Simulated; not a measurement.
# C3H7Ga: a spread of methods and bases, part 2 of 2

Gaussian basis; the settings change from run to run. Earlier steps stand in the parts before.

### Step 9. BLYP/6-31G*

Options: a grid of angular degree 23, D4 dispersion, relativity set to scalar.

in.yaml

```yaml
crystal:
  periodic: [false, false, false]
  atoms:
    - {symbol: C, position_ang: [-0.642713, 1.292495, -0.177310]}
    - {symbol: C, position_ang: [-0.898632, -0.030427, -0.045515]}
    - {symbol: C, position_ang: [-0.188457, -0.940462, 0.854755]}
    - {symbol: Ga, position_ang: [1.316604, -0.494937, -0.424857]}
    - {symbol: H, position_ang: [-1.110048, 1.873790, -0.961523]}
    - {symbol: H, position_ang: [-0.040573, 1.829978, 0.547984]}
    - {symbol: H, position_ang: [-1.532590, -0.492198, -0.800523]}
    - {symbol: H, position_ang: [0.055882, -0.536045, 1.834074]}
    - {symbol: H, position_ang: [-0.582098, -1.949584, 0.896358]}
    - {symbol: H, position_ang: [1.338740, -1.136905, -1.847838]}
    - {symbol: H, position_ang: [2.349185, 0.527295, 0.145097]}
basis:
  gaussian: {orbitals: "6-31G*", final_grid: {core_spheres: 8, valence_spheres: 7, degree: 23}}
hamiltonian: {xc: {name: BLYP}, dispersion: d4, pseudopotentials: {relativity: scalar}}
output: {forces: true}
```

Launch:

```
$ dft run in.yaml --threads 4 --pin off --events-out ev --progress --plain --max-ram 10444MiB
```

Standard output, cut to the lines that bear on the results:

```text
Functional definition: BLYP
  name "BLYP"
  cite "Becke, Phys. Rev. A 38, 3098 (1988) doi:10.1103/PhysRevA.38.3098"
  cite "Lee, Yang & Parr, Phys. Rev. B 37, 785 (1988) doi:10.1103/PhysRevB.37.785"
[...]
1201 factors; their error is unknown
[...]
mean field -56009.84209226 eV, -2058.3237320559 hartree, gradient 3.5e-5 eV, S^2 0.000000; 0 other end points of the search recorded, 0 dependent functions left out
[...]
reference -56009.84242695 eV, -2058.3237443558 hartree; 28, 28 occupied and 66, 66 virtual orbitals, 1201 factors
Total energy: -56010.35311081 eV, -2058.3425116414 hartree
Relativity: scalar
Atom 0 at    -0.642713     1.292495    -0.177310 Å, force     0.051408     0.684827    -0.064077 eV/Å
Atom 1 at    -0.898632    -0.030427    -0.045515 Å, force    -0.484831    -0.396795     0.023483 eV/Å
Atom 2 at    -0.188457    -0.940462     0.854755 Å, force     0.061267    -0.161169     0.189033 eV/Å
Atom 3 at     1.316604    -0.494937    -0.424857 Å, force     0.538359    -0.227018    -0.136458 eV/Å
Atom 4 at    -1.110048     1.873790    -0.961523 Å, force    -0.130602     0.224220    -0.224891 eV/Å
Atom 5 at    -0.040573     1.829978     0.547984 Å, force     0.147115     0.193465     0.201544 eV/Å
Atom 6 at    -1.532590    -0.492198    -0.800523 Å, force    -0.187013    -0.161604    -0.236372 eV/Å
Atom 7 at     0.055882    -0.536045     1.834074 Å, force     0.095054     0.099827     0.299249 eV/Å
Atom 8 at    -0.582098    -1.949584     0.896358 Å, force    -0.082867    -0.330746     0.019665 eV/Å
Atom 9 at     1.338740    -1.136905    -1.847838 Å, force    -0.020354    -0.000864    -0.084503 eV/Å
Atom 10 at     2.349185     0.527295     0.145097 Å, force     0.012464     0.075856     0.013327 eV/Å
Dipole moment:    -0.264784     0.013294     0.096964 e Å
```

It took 0.35 s on 4 threads of AMD EPYC 9R45, shared host.

Largest force 0.690 eV/Å, dipole 1.36 D.

### Step 10. B97/cc-pVDZ

Changes to in.yaml since step 9:

```diff
@@ -15,4 +15,4 @@
 basis:
-  gaussian: {orbitals: "6-31G*", final_grid: {core_spheres: 8, valence_spheres: 7, degree: 23}}
-hamiltonian: {xc: {name: BLYP}, dispersion: d4, pseudopotentials: {relativity: scalar}}
+  gaussian: {orbitals: cc-pVDZ}
+hamiltonian: {xc: {name: B97}}
 output: {forces: true}
```

The command is unchanged.

Standard output, cut to the lines that bear on the results:

```text
Functional definition: B97
  name "B97"
  cite "Becke, J. Chem. Phys. 107, 8554 (1997) doi:10.1063/1.475007"
[...]
      + integral(e_c_pw_opposite_spin*poly(b97_u_opposite, cos0, cos1, cos2))
1017 factors; integrals over basis functions are off by at most 1.2e-3 eV
[...]
mean field -55597.59912930 eV, -2043.1740825956 hartree, gradient 2.4e-5 eV, S^2 0.000000; 0 other end points of the search recorded, 0 dependent functions left out
[...]
reference -55597.59915557 eV, -2043.1740835610 hartree; 28, 28 occupied and 76, 76 virtual orbitals, 1017 factors
Total energy: -55597.59915557 eV, -2043.1740835610 hartree
Atom 0 at    -0.642713     1.292495    -0.177310 Å, force     0.027089     0.454776    -0.050050 eV/Å
Atom 1 at    -0.898632    -0.030427    -0.045515 Å, force    -0.298077    -0.268207     0.068176 eV/Å
Atom 2 at    -0.188457    -0.940462     0.854755 Å, force     0.131638    -0.134987     0.072058 eV/Å
Atom 3 at     1.316604    -0.494937    -0.424857 Å, force     0.328747    -0.104268    -0.100404 eV/Å
Atom 4 at    -1.110048     1.873790    -0.961523 Å, force    -0.171476     0.220126    -0.280351 eV/Å
Atom 5 at    -0.040573     1.829978     0.547984 Å, force     0.191254     0.199615     0.247216 eV/Å
Atom 6 at    -1.532590    -0.492198    -0.800523 Å, force    -0.227680    -0.157843    -0.258125 eV/Å
Atom 7 at     0.055882    -0.536045     1.834074 Å, force     0.080838     0.131466     0.356599 eV/Å
Atom 8 at    -0.582098    -1.949584     0.896358 Å, force    -0.139086    -0.370953     0.019927 eV/Å
Atom 9 at     1.338740    -1.136905    -1.847838 Å, force     0.005728    -0.035964    -0.101872 eV/Å
Atom 10 at     2.349185     0.527295     0.145097 Å, force     0.071026     0.066238     0.026826 eV/Å
Dipole moment:    -0.215509    -0.006844     0.077816 e Å
```

Wall time 1.2 s (4 threads of AMD EPYC 9R45, shared host).

Largest force 0.458 eV/Å, dipole 1.10 D.

### Step 11. All runs side by side

| level | charge | multiplicity | geometry | functions | energy (eV) | time |
| --- | --- | --- | --- | --- | --- | --- |
| r2SCAN/ANO-RCC-VTZP | -1 | 2 | relaxed | 231 | -56119.296 | 99 s |
| r2SCANh/aug-pcseg-2 | 0 | 1 | relaxed | 358 | -55601.434 | 3.2 s |
| rPW86-PBE/cc-pVTZ-DK | 0 | 1 | relaxed | 231 | -56153.995 | 2 s |
| B97/STO-3G | 0 | 3 | shaken | 40 | -55343.552 | 4.3 s |
| wB97X/def2-TZVPD | 1 | 2 | scaled | 228 | -55585.737 | 4.2 s |
| B97M-V/def2-mTZVP | 0 | 1 | relaxed | 114 | -55592.907 | 1.2 s |
| RPBE/def2-mTZVP | 1 | 2 | scaled | 114 | -55586.007 | 3 s |
| BLYP/6-31G* | 0 | 1 | relaxed | 94 | -56010.353 | 0.35 s |
| B97/cc-pVDZ | 0 | 1 | relaxed | 104 | -55597.599 | 1.2 s |

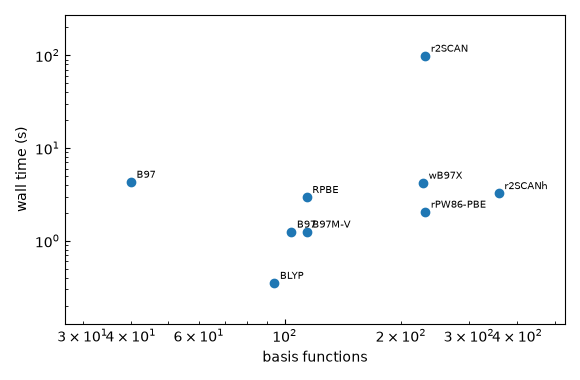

Wall time against the number of basis functions (shared host).

### Step 12. Outcome

The summary covers parts 1 to 2.

| quantity | value |
| --- | --- |
| runs | 9 |
| quickest | BLYP/6-31G*, 0.35 s |
| slowest | r2SCAN/ANO-RCC-VTZP, 99 s |
| spread of total energies, same state and geometry | 561.1 eV |
| dipole, same state and geometry | 1.04 to 1.36 D |

What this shows: Run time spans a factor of 281, from BLYP/6-31G* to r2SCAN/ANO-RCC-VTZP. The jobs differ in tasks and options as well as level. Total energies at one charge and spin differ by 561 eV between levels, so only differences within one level mean anything. Some of these runs are scalar-relativistic and others not, which shifts the totals of all-electron atoms past neon by several eV an atom and more; core potentials, where a basis has them, take the core out of the total altogether. At the PBE0-D4/def2-TZVP geometry and in the same state, the sound runs without point charges leave forces up to 0.69 eV/Å (BLYP/6-31G*). At that geometry and state the dipole changes by 31 % between the lowest and highest value.
